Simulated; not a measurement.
# Cost against accuracy in the optics of BN, part 2 of 2

How far do the settings move the optical read-outs of BN? The cell comes from an older database entry, whose edges can differ from later determinations, mostly by under a per cent.

DFT, PBE, plane-wave PAW, default files, scalar-relativistic, independent-particle optical response without local fields.

So far. Step 4 (Hybrid HSE06): Against “base functional on a coarse mesh, 8×8×4”: ε∞ goes from 4.67 to 4.08 and the least direct gap goes from 8.36 to 10.0 eV, at 91 times that run's time. Step 5 (Functional LDA): ε∞ goes from 4.71 to 4.75, the least direct gap goes from 8.36 to 8.23 eV, the onset goes from 8.51 to 8.39 eV and the main peak goes from 10.8 to 10.7 eV, at about the same cost.

The database entry behind the starting cell has ideal inner coordinates that were not refined, so it need not match the best structure at ambient conditions.

In doubt: masses and optical values from hybrid runs of this build are listed as unsure, which bears on optical spectra.

## Step 6: Functional r2SCAN (continued)

Level of this step: DFT, r2SCAN, plane-wave PAW, default files, scalar-relativistic, independent-particle optical response without local fields.

The runs together, line E ∥ x or y. The Im ε, E ∥ x or y by photon energy; read off at these points:

| photon energy (eV) | base run | functional r2SCAN |
| --- | --- | --- |
| 8.0 | 0 | 0 |
| 9.0 | 0.608 | 0.00305 |
| 10.0 | 3.79 | 0.987 |
| 10.8 | 18.4 | 4.78 |
| 11.0 | 15.9 | 7.59 |
| 11.6 | 13.2 | 17.0 |
| 11.8 | 14.3 | 14.9 |
| 12.0 | 12.9 | 12.5 |
| 13.0 | 7.73 | 10.9 |
| 14.0 | 8.07 | 7.42 |
| 15.0 | 5.84 | 7.62 |
| 16.0 | 3.79 | 5.45 |
| 17.0 | 2.94 | 3.57 |
| 18.0 | 1.99 | 2.84 |
| 19.0 | 1.78 | 1.99 |
| 20.0 | 1.42 | 1.78 |

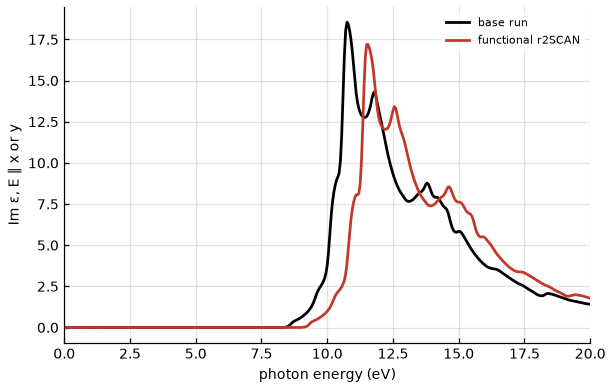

Im ε, E ∥ x or y against photon energy.

ε∞ goes from 4.71 to 4.42, the least direct gap goes from 8.36 to 9.07 eV, the onset goes from 8.51 to 9.21 eV and the main peak goes from 10.8 to 11.5 eV, at about the same cost.

## Step 7: Static response with local fields, r2SCAN

Perturbation theory gives the static response with local fields and the functional's kernel, and it needs no empty bands.

This step: DFT, r2SCAN, plane-wave PAW, default files, scalar-relativistic, static field response by perturbation theory with local fields.

input.yaml

```yaml
crystal:
  lattice:
    - [2.536, 0.0, 0.0]
    - [-1.268, 2.196240424, 0.0]
    - [0.0, 0.0, 4.199]
  atoms:
    - { symbol: "N", position: [0.3333333333, 0.6666666667, 0.875] }
    - { symbol: "N", position: [0.6666666667, 0.3333333333, 0.375] }
    - { symbol: B, position: [0.3333333333, 0.6666666667, 0.5] }
    - { symbol: B, position: [0.6666666667, 0.3333333333, 0.0] }
kpoints:
  mp_grid: { grid: [10, 10, 5] }
scf:
  occupations: { method: fixed }
hamiltonian:
  xc: r2scan
  pseudopotentials: { kind: paw }
dielectric: {}
```

The run is started by

```
> dft run input.yaml --threads 4 --pin off --max-ram 8192MiB --backend cpu --events-out ev --progress --plain --runs-dir out
```

Numbers of over 12 decimals in the logs are rounded to 6 here.

Output:

```text
[...]
Crystal: 4 atoms, lattice volume = 23.387 Å³
Basis set: ecut = 500 eV, 591 PW (Γ), exchange–correlation on 80×80×128 points (64 copies of the dense FFT grid, shifted against one another)
Bands: 12, of which v1, the nominal top of the filled ones, is band 8 counted from 1 (7 counted from 0)
[...]
k-points: 141 of 500 (irreducible under 2 space group operations, time reversal used)
[...]
SCF 1 converged in 7 iterations: F = -1087.933988 eV  dr2 = 6.07e-12
[...]
DFPT response loops at Γ: preconditioner auto → none (the input reference at scf.mixing.eps_inf says where Resta's filter doesn't serve); β = 0.50; Broyden in place of MSR1
[...]
Bands: 9, of which v1, the nominal top of the filled ones, is band 8 counted from 1 (7 counted from 0)
k-points: 90 of 600 (irreducible under 4 space group operations, time reversal used)
[...]
SCF 1 converged in 3 iterations: F = -1087.930728 eV  dr2 = 1.24e-8
[...]
SCF converged after 7 iterations
Free energy (F): -1087.933988 eV
[...]
Fermi energy:    11.327153 eV
[...]
ε∞ (high-frequency dielectric tensor):
[...]
solved inside a basis spanned on kpoints, on 10×10×6 k-points, its susceptibility summed on 14×14×8: ε∞ is read to err by 1.2e-2, Z* by 6.9e-3 e (field_mesh: kpoints solves on kpoints); Z* is corrected for what the basis lacks
```

Elapsed: 15 s, on 4 threads of Intel Xeon Platinum 8488C (Sapphire Rapids), shared host; peak memory 0.76 GiB; 57 s of CPU time.

Read-outs, printed or worked out from the files:

```
electronic dielectric constant ε∞, mean over x, y and z (by symmetry where fewer were run) : 4.454
```

ε∞ with local fields:

```
4.40 0.00 0.00
0.00 4.40 0.00
0.00 0.00 4.56
```

Diagonal elements. Born, by row:

| atom | Z*xx (e) | Z*yy (e) | Z*zz (e) |
| --- | --- | --- | --- |
| N1 | -1.917 | -1.917 | -2.019 |
| N2 | -1.917 | -1.917 | -2.019 |
| B3 | 1.917 | 1.917 | 2.019 |
| B4 | 1.917 | 1.917 | 2.019 |

The principal values of the ε∞ with local fields are 4.40, 4.40 and 4.56.

## Step 8: Cost and result

Missteps, static runs and runs along another axis are left out of this table.

Times are for 4 threads of Intel Xeon Platinum 8488C (Sapphire Rapids), shared host. The runs compared:

| no. | run | electronic dielectric constant ε∞, mean over x, y and z (by symmetry where fewer were run) | least direct gap on the mesh (eV) | time | memory (GiB) |
| --- | --- | --- | --- | --- | --- |
| 1 | spectrum | 4.708 | 8.361 | 15 s | 0.75 |
| 2 | base functional on a coarse mesh, 8×8×4 (k not converged) | 4.668 | 8.357 | 0.97 s | 0.40 |
| 3 | hybrid HSE06 (k not converged) | 4.085 | 10.02 | 88 s | 0.69 |
| 4 | functional LDA | 4.755 | 8.234 | 15 s | 0.75 |
| 5 | functional r2SCAN | 4.422 | 9.070 | 17 s | 0.82 |

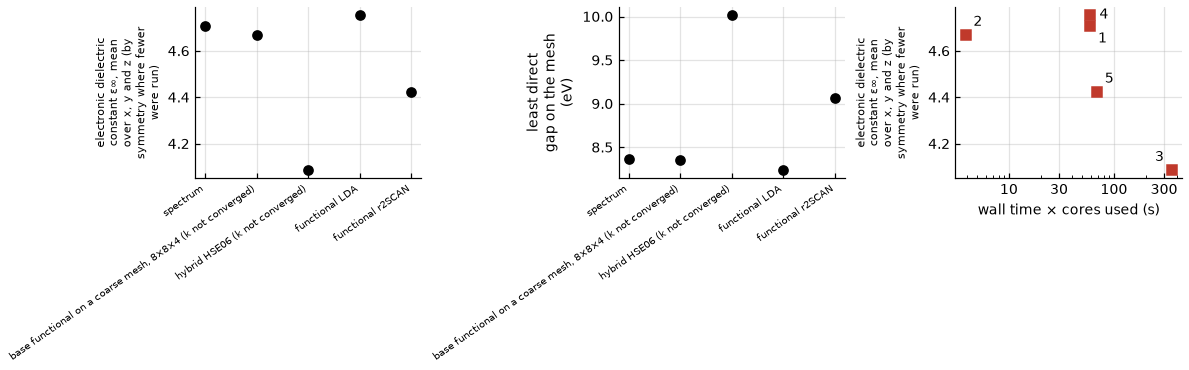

The series as plots; the last panel sets the first result against cost, with the runs numbered as in the table.

## Step 9: Outcome

```json
{
 "electronic dielectric constant ε∞, mean over x, y and z (by symmetry where fewer were run) (independent particles)": "4.71",
 "absorption onset, first axis (α over 10⁴ cm⁻¹, or the direct gap if that lies higher)": "8.51 eV",
 "main peak of Im epsilon, first axis": "10.8 eV",
 "electronic dielectric constant ε∞, mean over x, y and z (by symmetry where fewer were run) (static response with local fields, r2SCAN)": "4.45"
}
```

**Reading.** ε∞ moves most in “hybrid HSE06, against base functional on a coarse mesh, 8×8×4” (-12 %), “functional r2SCAN” (-6 %) and “functional LDA” (+1 %). The absorption coefficient passes 10⁴ cm⁻¹ at 8.51 eV, in the ultraviolet, so the visible is passed. Across the runs of step 8 the electronic dielectric constant ε∞, mean over x, y and z (by symmetry where fewer were run) runs from 4.08 (hybrid HSE06 (k not converged)) to 4.75 (functional LDA), while the wall time spans a factor of 91. In the base spectrum excitons and phonon-assisted transitions are missing, and so are local fields; PBE gaps are as a rule too small, which pulls the onset down and ε∞ up. In the base run ε includes the program's bounded estimate of what the bands above those summed add.

[Logs are printed without paths, hosts, clocks, repeated set-up lines and the standing remarks that a program may print on its own settings, such as how far it seeks lower states.]

[Hosts, paths, dates, database ids (printed as entryN), source tags and the programs' standing remarks are cut or masked in the printed files.]
